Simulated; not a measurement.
# TiAu: single-point calculation

The run: single-point calculation of TiAu (Pm-3m, 2 atoms in the cell). Method and program: DFT PBEsol, scalar-relativistic, plane waves, PAW, no spin polarisation.

The structure derives from an entry of the Crystallography Open Database. It belongs to a series of runs on one base structure; here: volume 16.667 Å³/atom. Figures and captions count atoms from 1; the log counts them from 0 in places.

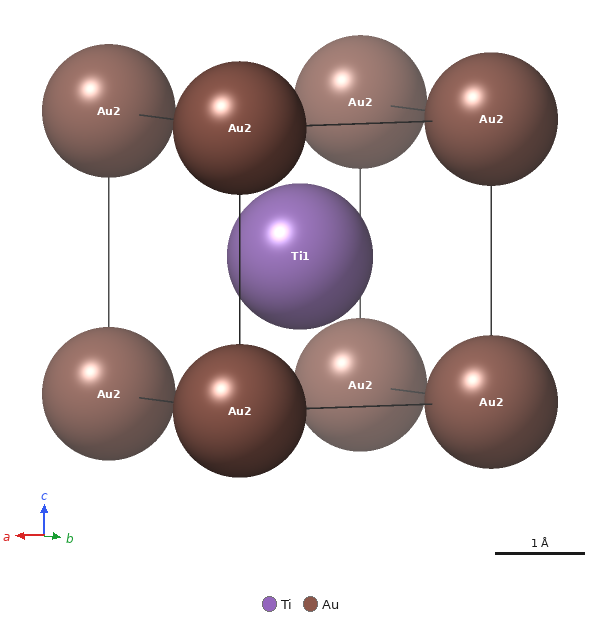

*The structure (spheres-only view of the cell of the calculation, seen at an oblique angle; atoms are numbered from 1 in the order of the input).*

### The input
```yaml
crystal:
  lattice:
    - [3.2183215307, 0.0, 0.0]
    - [0.0, 3.2183215307, 0.0]
    - [0.0, 0.0, 3.2183215307]
  atoms:
    - { symbol: Ti, position: [0.5, 0.5, 0.5] }
    - { symbol: Au, position: [0.0, 0.0, 0.0] }
basis:
  ecutwfc: 420
  ecutrho_ratio: 4
kpoints:
  mp_grid: { grid: [10, 10, 10] }
hamiltonian:
  xc: pbesol
scf:
  occupations: { method: gaussian, width: 0.05 }
output:
  forces: true
  stress: true
  eigenvalues: true
```

Hardware: 8 threads of Intel Xeon (Granite Rapids), 32 GiB of memory available, shared host.

Launched with:
```bash
dft run input.yaml --threads 8 --pin off --max-ram 15360MiB --backend cpu --events-out ev --progress --plain --runs-dir out
```

### What the program printed
```
Engine: dft, x86_64-unknown-linux-gnu
Pseudopotentials: kind: paw
Pseudopotential: Ti, paw, valence charge 12, recommended cutoff 420 eV (normal), Ti.paw
Pseudopotential: Au, paw, valence charge 19, recommended cutoff 420 eV (normal), Au.paw
Functional definition: PBEsol
  exchange = pbesol_x
  correlation = pbesol_c
Crystal: 2 atoms, lattice volume = 33.334 Å³
Basis set: ecut = 420 eV, 619 PW (Γ), exchange–correlation on 48×48×48 points (8 copies of the dense FFT grid, shifted against one another)
Bands: 20, of which v1, the nominal top of the filled ones, is band 16 counted from 1 (15 counted from 0)
Symmetry: 48 space group operations
Space group: Pm-3m (ITA 221), of the structure as read, at distance tolerance 3.2e-5 Å
k-points: 56 of 1000
Non-local potential: Ti, projectors of the file, l = 0: 3, l = 1: 2, l = 2: 3, l = 3: 1
Non-local potential: Au, projectors of the file, l = 0: 3, l = 1: 2, l = 2: 2, l = 3: 1
PAW form: soft (Blöchl's): semilocal exchange-correlation on the pseudo side does not see the compensation charge
PAW frozen core: Ti, regenerated for the run's functional, and the local potential with it (the file was generated under x = pbe(κ = 0.804, μ = 0.2195149727645171), c = pbe(β = 0.06672455060314922))
PAW frozen core: Au, regenerated for the run's functional, and the local potential with it (the file was generated under x = pbe(κ = 0.804, μ = 0.2195149727645171), c = pbe(β = 0.06672455060314922))
PAW one-centre angular grid: Ti, 590 points (default); XC on 64 Gauss nodes
PAW one-centre angular grid: Au, 590 points (default); XC on 64 Gauss nodes
Initial density: superposition of atomic densities (neutral atoms: chi_scale 0, normalization atom), corrected by the library's trained network
Initial wavefunctions: pseudopotential atomic-orbital guess
Functional: x = pbesol(κ = 0.804, μ = 0.12345679012345678), c = pbesol(β = 0.046)
SCF iter   1: F=—  HF=-15481.679147 eV  |F-HF|=—  |Δ(HF+E_count)|=         —  Δρ=7.71e-3  dr2=1.42e-2  ethr=1.77e-3  ⟨swp⟩=4.3  Hψ=4250  notcnv=0
preconditioner: auto → none  [metal: Δε(μ)=0.010 eV  Ē_g=6.135 eV  σ=0.050 eV  W_gap=0.11  n_scr=6 (ndim 8)  ℏωp=24.9 eV  f_vac=0.000  D(μ)=3.57/eV (n_scr^D=56)  sad-step TF]
SCF iter   2: F=—  HF=-15481.677071 eV  |F-HF|=—  |Δ(HF+E_count)|=   2.08e-3  Δρ=4.32e-3  dr2=4.62e-3  ethr=4.60e-5  ⟨swp⟩=2.0  Hψ=1802  notcnv=0  defer=5
SCF iter   3: F=—  HF=-15481.676048 eV  |F-HF|=—  |Δ(HF+E_count)|=   1.02e-3  Δρ=3.28e-4  dr2=3.47e-5  ethr=1.49e-5  ⟨swp⟩=2.3  Hψ=1813  notcnv=0  defer=5
SCF iter   4: F=—  HF=-15481.676031 eV  |F-HF|=—  |Δ(HF+E_count)|=   1.75e-5  Δρ=1.36e-4  dr2=5.82e-6  ethr=1.12e-7  ⟨swp⟩=2.1  Hψ=1689  notcnv=0  defer=5
iter 5 did not close the SCF: its close was put off for the readings that it lacked (scf_convergence_deferred on its scf_iter line)
SCF iter   5: F=-15481.676030 eV  HF=-15481.676030 eV  |F-HF|=3.39e-9  |Δ(HF+E_count)|=   1.27e-6  Δρ=1.60e-5  dr2=5.50e-8  ethr=1.88e-8  ⟨swp⟩=2.1  Hψ=1762  notcnv=0  defer=5
SCF iter   6: F=-15481.676030 eV  HF=-15481.676030 eV  |F-HF|=6.95e-10  |Δ(HF+E_count)|=   1.06e-8  Δρ=2.04e-6  dr2=8.54e-10  ethr=1.77e-10  ⟨swp⟩=2.8  Hψ=3806  notcnv=0
SCF 1 converged in 6 iterations: F = -15481.676030 eV  dr2 = 8.54e-10
  greatest PAW one-centre occupation: 1.001 electrons in one spin orbital (limit 2), on the Au atom at site 1 (counted from 0), in its partial waves of l = 0
SCF converged after 6 iterations
Free energy (F): -15481.676030 eV
Harris-Foulkes:  -15481.676030 eV  (|F-HF|=6.95e-10)
Internal energy: -15481.671621 eV  (E = F + TS)
E sigma→0 (E₀):  -15481.673825 eV
Entropy (-TS):   -0.004409 eV (-2.204 meV/atom)
Fermi energy:    17.909844 eV
--- Per-component energies (eV) ---
  E_band       = -383.383342
  E_kinetic    = 876.349168
  E_local      = -2600.930917  (includes V_loc(G=0)·N_el)
  E_nonlocal   = 83.183055
  E_hartree    = 1093.683147
  E_xc         = -324.780805
  E_vxc        = -398.110037  (∫ρ·V_xc dr)
  E_paw        = -10586.096300  (= ΣΔE_a)
  E_vpaw       = -531.242789  (= ΣTr[D̂ρ^β])
  E_aug_tail   = 0.001477  (compensation charges beyond the density's cutoff)
  E_ewald      = -4023.529309
  E_core_change = 0.448863  (= ΣΔE_core)
  E_smearing   = -0.004409  (= −TS)
  E_closure    = 0.000000  (closes the sum)
  Σ components = -15481.676030   (vs F -15481.676030, Δ=0.00e0)
--- Forces (eV/Å), atoms counted from 1 ---
  atom   1  Ti     0.00000000     0.00000000     0.00000000
  atom   2  Au    -0.00000000     0.00000000     0.00000000
  max |Σ_I F_I| component: 4.37e-29 eV/Å
--- Stress (GPa, compression-positive) ---
       -0.121602       0.000000       0.000000
        0.000000      -0.121602       0.000000
        0.000000       0.000000      -0.121602
  P = ⅓ Tr σ = -0.1216 GPa (-1.216 kbar)
--- Band table (eV; the first three rows and the last of 56) ---
  k-point 0: bands = ["-88.4555", "-39.8043", "-39.8043", "-39.8043", "-39.2568", "-15.5392", "-15.5392", "-15.5392", "9.0022", "11.4740", "11.4740", "13.4690", "13.4690", "13.4690", "18.2159", "18.2159", "19.9686", "19.9686", "19.9686", "24.7490"]
  k-point 1: bands = ["-88.4555", "-39.8096", "-39.8040", "-39.8040", "-39.2530", "-15.5538", "-15.5385", "-15.5385", "9.1824", "11.5275", "11.5816", "13.4286", "13.4286", "13.4966", "18.1138", "18.2396", "19.7038", "19.7038", "19.9159", "23.8852"]
  k-point 2: bands = ["-88.4553", "-39.8234", "-39.8034", "-39.8034", "-39.2434", "-15.5919", "-15.5366", "-15.5366", "9.6909", "11.6750", "11.8950", "13.3249", "13.3249", "13.5706", "17.8402", "18.2041", "19.1539", "19.1539", "19.7765", "22.2474"]
  k-point 55: bands = ["-88.4536", "-39.8293", "-39.8293", "-39.8293", "-39.2205", "-15.6562", "-15.6562", "-15.6562", "12.0729", "12.0729", "12.0729", "14.6069", "14.6069", "15.9055", "15.9055", "15.9055", "20.2234", "20.2234", "20.3991", "25.6629"]
```

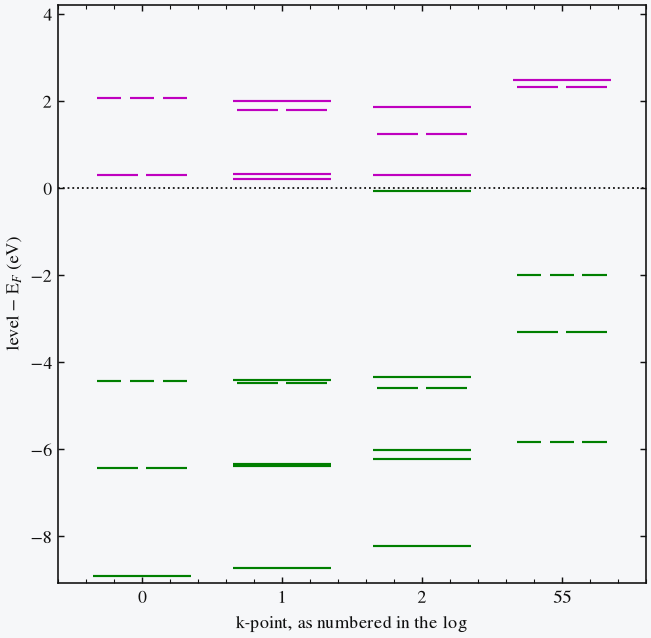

*Kohn–Sham levels near the Fermi level (dotted) at the few k-points that the log prints; levels within 0.02 eV of each other stand side by side.*

The system is metallic on the full mesh.

### Results in brief

```csv
quantity,value
outcome,converged
space group (tolerance 0.01 Å),Pm-3m (221)
electrons treated,31
free energy,−15481.6760 eV
Fermi energy,17.910 eV
gap on the k-point mesh,none (metallic)
pressure,−0.12 GPa
largest force (length of the vector),under 0.001 eV/Å
peak memory,0.41 GiB
```

Spin–orbit coupling is left out, which matters for Au.

Cost: the PBEsol single point behind this (2 atoms in its input) took 0.47 s on 8 threads of Intel Xeon 6975P-C (Granite Rapids). The machine was shared, so the time is rough. The program was a development build.
